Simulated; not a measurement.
**Simulated XPS, UPS and emission spectra of RbNO3**

Wanted: projected DOS of RbNO3, weighted into photoemission and X-ray emission spectra, at several levels of theory.

Program: an electronic-structure code. Level of theory: DFT, PBEsol, plane-wave PAW, default files, scalar-relativistic, in the first sound run; inputs show where later runs differ. Results are calculated unless marked as measured.

### 1. The structure

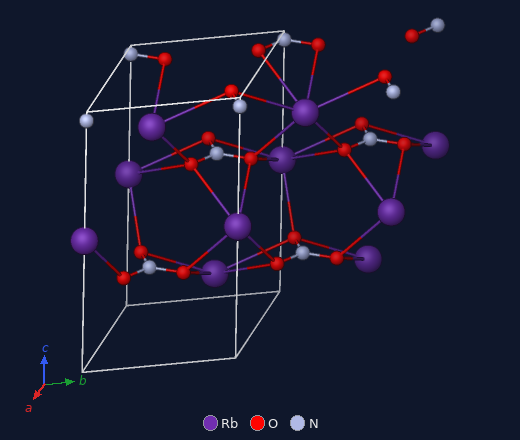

The cell as given, slightly off an axis (rubidium purple, oxygen red, nitrogen light blue). 1×2×1 cells are drawn. This picture shows the conventional cell, with its axes. Bonds to atoms that aren't drawn are left out. Some periodic images of atoms are drawn too.

### 2. Self-consistent run, DOS and bands

The base run gives the projected DOS, from which the spectra are built. The DOS is taken on a denser mesh than the density.

Contents of input.yaml:

```yaml
crystal:
  lattice:
    - [2.8197236477, 1.627968207, 3.4602663446]
    - [-2.8197236477, 1.627968207, 3.4602663446]
    - [0.0, -3.255936414, 3.4602663446]
  atoms:
    - { symbol: Rb, position: [0.505086, 0.505086, 0.505086] }
    - { symbol: O, position: [0.0951, 0.0951, 0.705558] }
    - { symbol: O, position: [0.705558, 0.0951, 0.0951] }
    - { symbol: O, position: [0.0951, 0.705558, 0.0951] }
    - { symbol: "N", position: [0.966257, 0.966257, 0.966257] }
kpoints:
  mp_grid: { grid: [6, 6, 6] }
  band_path:
    path:
      - [[0.0, 0.0, 0.0], [0.5, 0.5, 0.5], [0.685769, 0.314231, 0.5]]
      - [[0.5, -0.314231, 0.314231], [0.5, 0.0, 0.0], [0.0, 0.0, 0.0], [0.407116, -0.407116, 0.0]]
      - [[0.592884, 0.0, 0.407116], [0.5, 0.0, 0.5], [0.0, 0.0, 0.0]]
    npoints: 12
scf:
  occupations: { method: fermi_dirac, width: 0.02 }
  n_extra_bands: 14
hamiltonian:
  xc: pbesol
  pseudopotentials: { kind: paw }
output:
  forces: true
  stress: true
  dos:
    projected: true
    de: 0.05
    e_range: [-30, 12]
    nscf_kmesh: { grid: [10, 10, 10] }
  fatbands: true
```

Run with:

```
$ dft run input.yaml --threads 2 --pin off --max-ram 4096MiB --backend cpu --events-out ev --progress --plain --runs-dir out
```

Numbers of over 12 decimals in the logs are rounded to 6 here.

The program printed:

```text
scf.n_extra_bands = 14 over 16 filled bands (N_el = 32.0): the run solves 30 bands
Engine: dft, aarch64-unknown-linux-gnu
Pseudopotentials: kind: paw
Pseudopotential: Rb, paw, valence charge 9, recommended cutoff 420 eV (normal), Rb.paw
Pseudopotential: O, paw, valence charge 6, recommended cutoff 420 eV (normal), O.paw
Pseudopotential: N, paw, valence charge 5, recommended cutoff 420 eV (normal), N.paw
Functional definition: PBEsol
  exchange = pbesol_x
  correlation = pbesol_c
Crystal: 5 atoms, lattice volume = 95.304 Å³
Basis set: ecut = 420 eV, 1883 PW (Γ), exchange–correlation on 64×64×64 points (8 copies of the dense FFT grid, shifted against one another)
Bands: 30, of which v1, the nominal top of the filled ones, is band 16 counted from 1 (15 counted from 0)
Symmetry: 6 space group operations
Space group: R3m (ITA 160), of the structure as read, at distance tolerance 4.6e-5 Å
k-points: 32 of 216 (time reversal used)
Non-local potential: Rb, projectors of the file, l = 0: 3, l = 1: 2, l = 2: 2
Non-local potential: O, projectors of the file, l = 0: 2, l = 1: 2, l = 2: 1
Non-local potential: N, projectors of the file, l = 0: 2, l = 1: 2, l = 2: 1
PAW form: soft (Blöchl's): semilocal exchange-correlation on the pseudo side does not see the compensation charge
PAW frozen core: Rb, regenerated for the run's functional, and the local potential with it (the file was generated under x = pbe(κ = 0.804, μ = 0.219515), c = pbe(β = 0.066725))
PAW frozen core: O, regenerated for the run's functional, and the local potential with it (the file was generated under x = pbe(κ = 0.804, μ = 0.219515), c = pbe(β = 0.066725))
PAW frozen core: N, regenerated for the run's functional, and the local potential with it (the file was generated under x = pbe(κ = 0.804, μ = 0.219515), c = pbe(β = 0.066725))
PAW one-centre angular grid: Rb, 110 points (default); XC on 64 Gauss nodes
PAW one-centre angular grid: O, 110 points (default); XC on 64 Gauss nodes
PAW one-centre angular grid: N, 110 points (default); XC on 64 Gauss nodes
Initial density: superposition of atomic densities (neutral atoms: chi_scale 0, normalization atom), corrected by the library's trained network
Initial wavefunctions: pseudopotential atomic-orbital guess
Functional: x = pbesol(κ = 0.804, μ = 0.123457), c = pbesol(β = 0.046)
SCF iter   1: F=—  HF=-5275.808988 eV  |F-HF|=—  |Δ(HF+E_count)|=         —  Δρ=6.07e-3  dr2=2.16e-2  ethr=1.77e-3  ⟨swp⟩=6.3  Hψ=4967  notcnv=0  defer=21
preconditioner: auto → Resta (q_TF=auto, 2.275 Å⁻¹)  ε∞=2.3  [insulator: Δε(μ)=3.009 eV  Ē_g=17.575 eV  σ=0.020 eV  W_gap=1.00  n_scr=20 (ndim 8)  ℏωp=20.1 eV  f_vac=0.230  D(μ)=0.00/eV (n_scr^D=0)  ε∞_Penn≈2.3]
SCF iter   2: F=—  HF=-5275.804995 eV  |F-HF|=—  |Δ(HF+E_count)|=   3.99e-3  Δρ=1.56e-3  dr2=1.20e-3  ethr=6.74e-5  ⟨swp⟩=2.2  Hψ=1929  notcnv=0  defer=207
SCF iter   3: F=—  HF=-5275.805351 eV  |F-HF|=—  |Δ(HF+E_count)|=   3.56e-4  Δρ=3.80e-4  dr2=8.30e-5  ethr=3.75e-6  ⟨swp⟩=2.0  Hψ=1222  notcnv=0  defer=207
SCF iter   4: F=—  HF=-5275.805447 eV  |F-HF|=—  |Δ(HF+E_count)|=   9.58e-5  Δρ=1.88e-4  dr2=2.60e-5  ethr=2.59e-7  ⟨swp⟩=2.0  Hψ=1189  notcnv=0  defer=207
SCF iter   5: F=—  HF=-5275.805453 eV  |F-HF|=—  |Δ(HF+E_count)|=   5.96e-6  Δρ=4.69e-5  dr2=1.96e-6  ethr=8.13e-8  ⟨swp⟩=2.0  Hψ=1088  notcnv=0  defer=207
SCF iter   6: F=—  HF=-5275.805455 eV  |F-HF|=—  |Δ(HF+E_count)|=   1.87e-6  Δρ=1.04e-5  dr2=1.40e-7  ethr=6.12e-9  ⟨swp⟩=2.0  Hψ=1114  notcnv=0  defer=207
SCF iter   7: F=-5275.805455 eV  HF=-5275.805455 eV  |F-HF|=1.96e-8  |Δ(HF+E_count)|=   2.73e-7  Δρ=2.27e-6  dr2=8.57e-9  ethr=3.13e-10  ⟨swp⟩=10.6  Hψ=5109  notcnv=0
SCF 1 converged in 7 iterations: F = -5275.805455 eV  dr2 = 8.57e-9
  greatest PAW one-centre occupation: 0.973 electrons in one spin orbital (limit 2), on the Rb atom at site 0 (counted from 0), in its partial waves of l = 0
NSCF: frozen V_eff on 87 k-points
NSCF: frozen V_eff on 116 k-points
SCF converged after 7 iterations
Free energy (F): -5275.805455 eV
Harris-Foulkes:  -5275.805455 eV  (|F-HF|=1.96e-8)
Internal energy: -5275.805455 eV  (E = F + TS)
E sigma→0 (E₀):  -5275.805455 eV
Fermi energy:    2.953830 eV
--- Per-component energies (eV) ---
  E_band       = -263.066741
  E_kinetic    = 844.650763
  E_local      = -2589.060397  (includes V_loc(G=0)·N_el)
  E_nonlocal   = 365.470267
  E_hartree    = 883.324019
  E_xc         = -403.492336
  E_vxc        = -487.322662  (∫ρ·V_xc dr)
  E_paw        = -3147.906215  (= ΣΔE_a)
  E_vpaw       = -163.458742  (= ΣTr[D̂ρ^β])
  E_aug_tail   = 0.007321  (compensation charges beyond the density's cutoff)
  E_ewald      = -1229.056509
  E_core_change = 0.257633  (= ΣΔE_core)
  E_smearing   = -0.000000  (= −TS)
  E_closure    = -0.000000  (closes the sum)
  Σ components = -5275.805455   (vs F -5275.805455, Δ=0.00e0)
--- Forces (eV/Å), atoms counted from 1 ---
  atom   1  Rb     0.00000000     0.00000000     0.10883056
  atom   2  O      0.00000000    -0.69022504    -0.02207071
  atom   3  O      0.59775242     0.34511252    -0.02207071
  atom   4  O     -0.59775242     0.34511252    -0.02207071
  atom   5  N     -0.00000000     0.00000000    -0.04264234
  max |Σ_I F_I| component: 2.39e-5 eV/Å
--- Stress (GPa, compression-positive) ---
       -2.820765       0.000000      -0.000000
        0.000000      -2.820765       0.000000
       -0.000000       0.000000      -0.641345
  P = ⅓ Tr σ = -2.0943 GPa (-20.943 kbar)
--- Band table (eV; the first three rows and the last of 32) ---
  k-point 0: bands = [... 12 lower, -0.4753, -0.4369, -0.4369, 1.3754, 4.9200, 6.1138, 9.4816, 9.4816, ... 10 higher]
  k-point 1: bands = [... 12 lower, -0.5385, -0.3916, -0.3765, 1.3183, 4.8922, 6.4785, 9.3453, 9.6598, ... 10 higher]
  k-point 2: bands = [... 12 lower, -0.5969, -0.3244, -0.3007, 1.2048, 4.8646, 7.3357, 9.0237, 10.0576, ... 10 higher]
  k-point 31: bands = [... 12 lower, -0.5704, -0.1681, -0.1681, 1.4279, 4.4583, 8.3547, 9.5053, 10.4392, ... 10 higher]
```

Run time: 28 s. Hardware: 2 threads of Arm Neoverse V1, shared host; peak memory 0.42 GiB.

The column dr2 measures how far the density is from self-consistency, as an energy; F and HF (Harris–Foulkes) agree once it is small.

Numbers from this step:

* free energy: -5275.8055 eV
* Fermi energy: 2.954 eV
* symmetry operations: 6
* pressure: -2.094 GPa
* gap on the k-mesh: 3.030 eV
* zero of energy: valence-band maximum
* share of occupied states in no projected shell: 0.0065 of the occupied states in the window
* gap on the path: 3.030 eV
* least direct gap on the path: 3.030 eV
* valence top on path: 0 eV

The electronic bands at the labelled points (eV, zero at the valence-band maximum; v1 is the highest filled band, c1 the lowest empty one):

| point | v4 | v3 | v2 | v1 | c1 | c2 |
| --- | --- | --- | --- | --- | --- | --- |
| Γ | -1.90 | -1.86 | -1.86 | -0.05 | 3.49 | 4.69 |
| T | -2.00 | -1.60 | -1.60 | 0.00 | 3.03 | 6.93 |
| H2 | -1.98 | -1.71 | -1.62 | -0.14 | 3.30 | 7.09 |
| jump to H0 | -1.98 | -1.71 | -1.62 | -0.14 | 3.30 | 7.09 |
| L | -2.05 | -1.73 | -1.68 | -0.28 | 3.43 | 6.59 |
| Γ | -1.90 | -1.86 | -1.86 | -0.05 | 3.49 | 4.69 |
| S0 | -1.98 | -1.80 | -1.63 | -0.23 | 3.44 | 6.84 |
| jump to S2 | -1.98 | -1.80 | -1.63 | -0.23 | 3.44 | 6.84 |
| F | -1.95 | -1.82 | -1.62 | -0.19 | 3.43 | 6.85 |
| Γ | -1.90 | -1.86 | -1.86 | -0.05 | 3.49 | 4.69 |

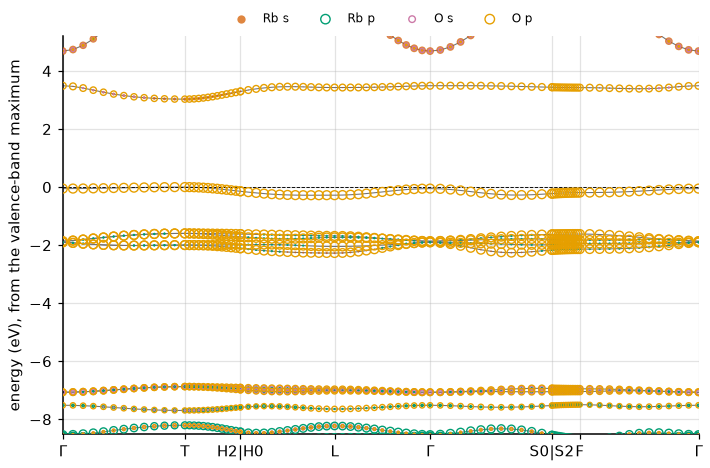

Electronic bands along the path; dots are coloured as in the legend, and their area grows with the weight.

The DOS has structure finer than the step of the table below, so its rows give means over 2.5 eV, whole bins alone (the curve runs from -26.9 to 13.3 eV). Peaks (eV: height): total -19.90: 40, -8.70: 24.5, -7.00: 28.0, -2.00: 20.7; O 2p -7.00: 14.5, -2.00: 20.2, -1.70: 17.3, -0.20: 10.4; Rb 4p -8.70: 22.4; O 2s -25.40: 7.89, -19.90: 23.9, -9.60: 3.15, -7.00: 7.10; N 2p -19.90: 13.6, -7.60: 8.88, -7.00: 4.07, 3.40: 3.74.

* holds the states left over by the projection beside any projected weight of its own. DOS against E, zero at the valence-band maximum; means over each step; 7 of 9 lines; values in states/eV/cell:

| E (eV) | total | O 2p | Rb 4p | O 2s | N 2p | Rb 5p* | N 2s |
| --- | --- | --- | --- | --- | --- | --- | --- |
| -25.0 | 1.60 | 0.136 | 1.7e-4 | 0.317 | 7.9e-4 | 0 | 0.329 |
| -22.5 | 0 | 0 | 0 | 0 | 0 | 0 | 0 |
| -20.0 | 1.60 | 0.0788 | 6.5e-4 | 0.958 | 0.545 | 0 | 0 |
| -17.5 | 0 | 0 | 0 | 0 | 0 | 0 | 0 |
| -15.0 | 0 | 0 | 0 | 0 | 0 | 0 | 0 |
| -12.5 | 0 | 0 | 0 | 0 | 0 | 0 | 0 |
| -10.0 | 1.38 | 0.271 | 0.677 | 0.310 | 0.0161 | 0.00771 | 0.0697 |
| -7.5 | 4.22 | 1.25 | 1.69 | 0.519 | 0.702 | 0.0349 | 0.0193 |
| -5.0 | 0 | 0 | 0 | 0 | 0 | 0 | 0 |
| -2.5 | 3.20 | 3.11 | 0 | 0.00154 | 0.00143 | 0.0584 | 2.2e-5 |
| 0.0 | 0.800 | 0.794 | 0 | 1.4e-4 | 8.8e-5 | 0.00556 | 2.8e-5 |
| 2.5 | 0.800 | 0.453 | 0 | 0.00115 | 0.293 | 0.0309 | 7.5e-5 |
| 5.0 | 0.220 | 0.0130 | 0 | 0.0255 | 0.00200 | 0.0185 | 0.00458 |
| 7.5 | 2.05 | 0.169 | 0 | 0.0590 | 0.0591 | 1.28 | 0.131 |
| 10.0 | 3.88 | 0.288 | 0 | 0.0402 | 0.0809 | 3.13 | 0.194 |

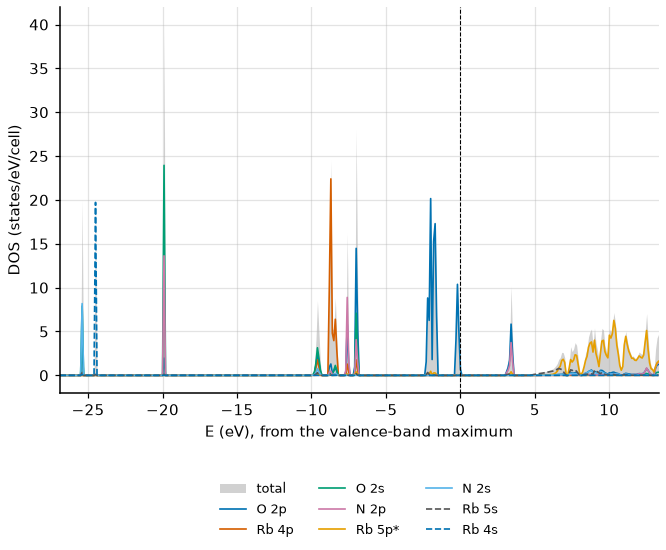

DOS, plotted against E.

Sums over each group's atoms; a table of it gives point samples, which can step over narrow peaks. Table of DOS of the group by E, zero at the valence-band maximum; values in states/eV:

| E (eV) | O2: O 2p | Rb1: Rb 4p | O2: O 2s | N5: N 2p | N5: N 2s | Rb1: Rb 5s | Rb1: Rb 4s |
| --- | --- | --- | --- | --- | --- | --- | --- |
| -22.5 | 0 | 0 | 0 | 0 | 0 | 0 | 0 |
| -20.0 | 0.229 | 0 | 2.78 | 1.58 | 1.5e-5 | 0.0129 | 0 |
| -17.5 | 0 | 0 | 0 | 0 | 0 | 0 | 0 |
| -15.0 | 0 | 0 | 0 | 0 | 0 | 0 | 0 |
| -12.5 | 0 | 0 | 0 | 0 | 0 | 0 | 0 |
| -10.0 | 0.0415 | 0 | 0.0513 | 1.4e-4 | 0.0115 | 0.00425 | 0 |
| -7.5 | 1.17 | 0.182 | 0.00987 | 1.80 | 7.8e-4 | 0.00434 | 0 |
| -5.0 | 0 | 0 | 0 | 0 | 0 | 0 | 0 |
| -2.5 | 0 | 0 | 0 | 0 | 0 | 0 | 0 |
| 0.0 | 2.09 | 0 | 2.2e-4 | 2.3e-4 | 7.5e-6 | 3.1e-6 | 0 |
| 2.5 | 0 | 0 | 0 | 0 | 0 | 0 | 0 |
| 5.0 | 0.00579 | 0 | 0.0253 | 0.00114 | 0.00200 | 0.114 | 0 |
| 7.5 | 0.246 | 0 | 0.114 | 0.100 | 0.175 | 0.542 | 0 |
| 10.0 | 0.232 | 0 | 0.0379 | 0.0823 | 0.125 | 0.0878 | 0 |
| 12.5 | 0.589 | 0 | 0.157 | 0.607 | 0.0348 | 0.0239 | 0 |

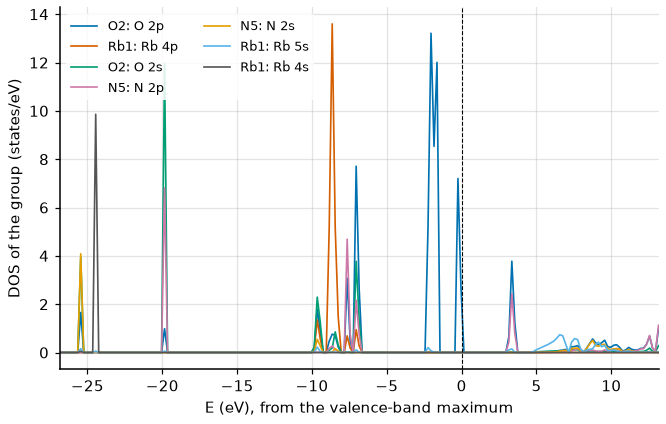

DOS of the group, plotted against E.

This run's widths, added to any smearing of the DOS itself: Gaussian 0.45 eV, Lorentzian 0.05 eV plus 0.08 an eV of depth. The intensity by binding energy, zero at the valence-band maximum; values in % of the maximum within 13 eV:

| binding energy (eV) | 40.8 eV | 1486.7 eV | 9251.7 eV |
| --- | --- | --- | --- |
| 0 | 29.3 | 3.87 | 0.786 |
| 2 | 91.5 | 11.7 | 2.19 |
| 4 | 1.44 | 1.44 | 1.28 |
| 6 | 4.95 | 5.90 | 4.85 |
| 8 | 18.5 | 46.1 | 44.4 |
| 10 | 6.71 | 20.8 | 18.3 |
| 12 | 0.844 | 2.55 | 2.51 |
| 14 | 0.487 | 1.37 | 1.46 |
| 16 | 0.569 | 1.48 | 1.58 |
| 18 | 1.56 | 3.50 | 3.07 |
| 20 | 8.09 | 16.3 | 11.4 |
| 22 | 1.44 | 5.59 | 9.17 |
| 24 | 1.56 | 18.8 | 44.3 |
| 26 | 2.24 | 11.3 | 19.2 |

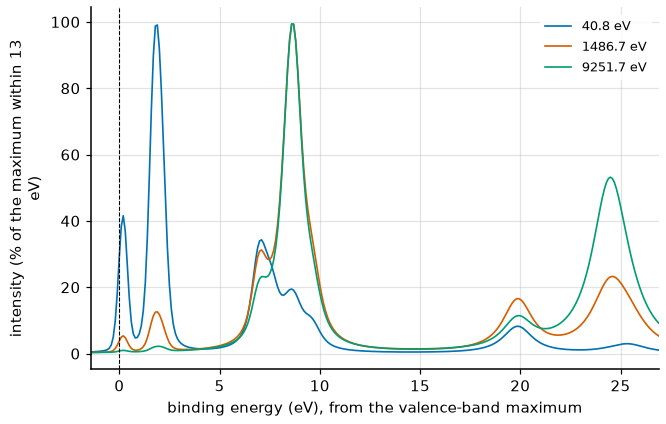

Intensity against binding energy.

Maxima picked by a test of local sharpness, so broad peaks and shoulders can be missing; peaks within 0.45 eV of a curve's cut are left out. Valence peaks, by row:

| photon energy (eV) | binding energy (eV) | height (% of the maximum within 13 eV) | main shell | its share (%) |
| --- | --- | --- | --- | --- |
| 40.8 | 19.87 | 8.25 | N 2p | 58.71 |
| 40.8 | 8.571 | 19.47 | Rb 4p | 52.66 |
| 40.8 | 7.071 | 34.42 | O 2p | 65.76 |
| 40.8 | 1.871 | 100 | O 2p | 99.8 |
| 40.8 | 0.1714 | 41.76 | O 2p | 99.77 |
| 1487 | 24.57 | 23.27 | Rb 4s | 78.92 |
| 1487 | 19.87 | 16.6 | O 2s | 90.56 |
| 1487 | 8.621 | 100 | Rb 4p | 93.11 |
| 1487 | 7.071 | 31.33 | O 2s | 45.35 |
| 1487 | 1.871 | 12.68 | O 2p | 93.24 |
| 1487 | 0.1714 | 5.371 | O 2p | 91.88 |
| 9252 | 24.47 | 53.19 | Rb 4s | 95.15 |
| 9252 | 19.92 | 11.47 | O 2s | 76.27 |
| 9252 | 8.621 | 100 | Rb 4p | 96.2 |

The intensity has structure finer than the step of the table below, so its rows give means over 2 eV, whole bins alone (the curve runs from -26.9 to 1.40 eV). Peaks (eV: height): O K -7.1: 25.6, -1.9: 99.7, -0.2: 34.5; O K, E along x -7.0: 32.0, -2.0: 77.5, -0.2: 49.3; O K, E along y -7.0: 32.0, -2.0: 77.5, -0.2: 49.3; O K, E along z -7.6: 21.3, -1.7: 164; N K -19.9: 51.7, -7.4: 99.8.

Shapes are the site's partial DOS without matrix elements, which overweights lines from ligand s bands. Table of intensity by emission energy less the core level's binding energy, zero at the valence-band maximum; means over each step; 7 of 8 lines; values in % of the unpolarised maximum:

| emission energy less the core level's binding energy (eV) | O K | O K, E along x | O K, E along y | O K, E along z | N K | N K, E along x | N K, E along y |
| --- | --- | --- | --- | --- | --- | --- | --- |
| -24 | 0.863 | 1.26 | 1.26 | 0.0618 | 2.71 | 3.96 | 3.96 |
| -22 | 0.452 | 0.651 | 0.651 | 0.0539 | 10.2 | 15.2 | 15.2 |
| -20 | 1.00 | 1.47 | 1.47 | 0.0644 | 41.2 | 61.6 | 61.6 |
| -18 | 0.419 | 0.585 | 0.585 | 0.0853 | 13.2 | 19.5 | 19.5 |
| -16 | 0.246 | 0.308 | 0.308 | 0.123 | 3.27 | 4.56 | 4.56 |
| -14 | 0.322 | 0.384 | 0.384 | 0.199 | 1.83 | 2.13 | 2.13 |
| -12 | 0.743 | 0.913 | 0.913 | 0.404 | 1.97 | 1.57 | 1.57 |
| -10 | 4.98 | 6.53 | 6.53 | 1.87 | 6.50 | 2.88 | 2.88 |
| -8 | 14.9 | 15.4 | 15.4 | 14.1 | 62.6 | 23.7 | 23.7 |
| -6 | 9.63 | 12.5 | 12.5 | 3.80 | 26.4 | 23.1 | 23.1 |
| -4 | 3.29 | 3.40 | 3.40 | 3.08 | 2.45 | 1.71 | 1.71 |
| -2 | 57.7 | 43.7 | 43.7 | 85.7 | 1.14 | 0.881 | 0.881 |
| 0 | 19.3 | 25.2 | 25.2 | 7.56 | 0.558 | 0.422 | 0.422 |

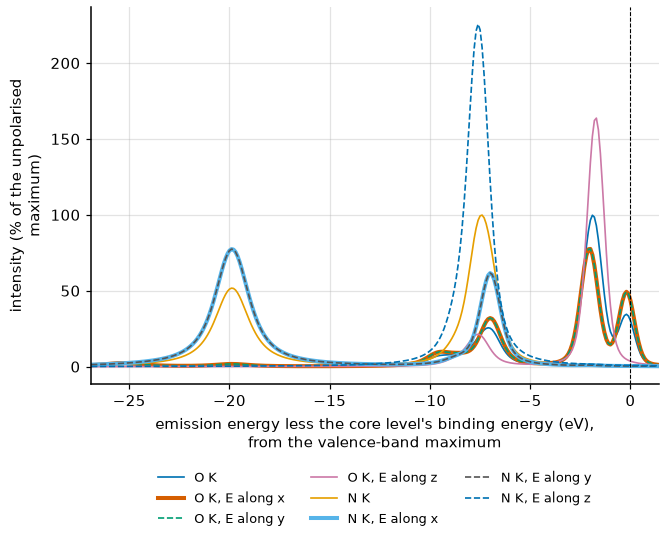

Intensity, plotted against emission energy less the core level's binding energy.

Shapes are the site's partial DOS without matrix elements, which overweights lines from ligand s bands. Emission peaks, by row:

| line | energy (eV) | height (%) |
| --- | --- | --- |
| O K | -7.071 | 25.63 |
| O K | -1.871 | 100 |
| O K | -0.2214 | 34.53 |
| O K, E along x | -9.371 | 9.837 |
| O K, E along x | -6.971 | 32.02 |
| O K, E along x | -2.021 | 78 |
| O K, E along x | -0.1714 | 49.37 |
| O K, E along y | -9.371 | 9.837 |
| O K, E along y | -6.971 | 32.02 |
| O K, E along y | -2.021 | 78 |
| O K, E along y | -0.1714 | 49.37 |
| O K, E along z | -7.621 | 21.34 |
| O K, E along z | -1.721 | 164.5 |
| N K | -19.87 | 51.78 |
| N K | -7.421 | 100 |
| N K, E along x | -19.87 | 77.51 |
| N K, E along x | -6.971 | 61.69 |
| N K, E along y | -19.87 | 77.51 |
| N K, E along y | -6.971 | 61.69 |
| N K, E along z | -7.571 | 225.7 |

The spectra weight each projected shell by its atomic cross section (Dirac–Hartree–Slater) and angular factor, for unpolarised light with the analyser at 45° from the beam. Broadening, on top of any smearing of the DOS itself: a Gaussian of 0.45 eV and a Lorentzian of 0.05 eV plus 0.08 times the binding energy (full widths), Fermi edge at 20 K. Curves are cut 10 eV under the photon energy, above any shell that the free atom's threshold puts out of reach, or at the lower edge of the window: 26.9 eV at 40.8 eV, 26.9 eV at 1486.7 eV and 26.9 eV at 9251.7 eV. A star in tables and legends marks shells that hold the states left over by the projection (0.7 % of the filled ones), a stand-in for orbitals that the files don't project on. Dipole terms alone, which is rough above 3 keV; no background, satellites or final-state effects.

Share of each shell in the spectrum's area (%), by photon energy:

| shell | 40.8 eV | 1486.7 eV | 9251.7 eV |
| --- | --- | --- | --- |
| Rb 4s | 0.2 | 16.8 | 40.6 |
| Rb 4p | 7.6 | 47.8 | 43.7 |
| O 2s | 5.9 | 25.8 | 13.4 |
| O 2p | 71.9 | 5.9 | 0.5 |
| N 2s | 1.4 | 3.0 | 1.4 |
| N 2p | 12.9 | 0.6 | 0.0 |

At this level the gap is 3.03 eV on the path.

(Continued in part 2 of 3.)

[Logs are printed without paths, hosts, clocks, repeated set-up lines and the standing remarks that a program may print on its own settings, such as how far it seeks lower states.]

[Hosts, paths, dates, database ids (printed as entryN), source tags and the programs' standing remarks are cut or masked in the printed files.]

[Maps of the electrostatic potential energy from the program leave out the sawtooth potential of an applied field or a dipole correction, so their vacuum need not be flat; work functions include it.]

[Peak lists hold at most the 14 tallest peaks of each spectrum; further lines can be left out.]
